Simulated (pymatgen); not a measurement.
# ZnS: X-ray powder diffraction

ZnS is hexagonal, space group P6₃mc (No. 186). What is shown is a simulation from the crystal structure: Cu Kα₁ radiation (1.5406 Å), from 5° to 50°, kinematic theory, the atoms at rest. Lines under 1 % of the strongest are left out.

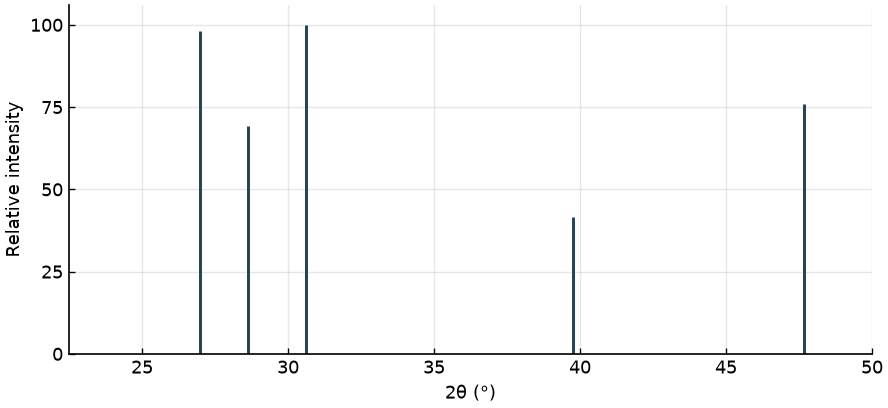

## Read from the plot

1. Which spacing of lattice planes gives the strongest line?
2. Where would the line at 26.99° stand with Cr Kα radiation (2.291 Å)?
3. (100) stands at 26.99° and (002) at 28.61°. What are a and c of this hexagonal cell?

## Answers

1. d = λ / (2 sin θ) = 1.5406 / (2 × sin 15.310°) = 2.917 Å; the planes are (101).
2. The spacing stays at 3.300 Å, so sin θ = 2.291 / (2 × 3.300) = 0.3471 and 2θ = 40.6°.
3. (100) gives a = d√(4(h² + hk + k²)/3) = 3.300 × 1.155 = 3.81 Å; (002) gives c = 2d = 2 × 3.117 = 6.23 Å.

The run (pymatgen, X-ray powder pattern, ZnS) took 3.1 s on 1 thread of Arm Neoverse N1, shared host.
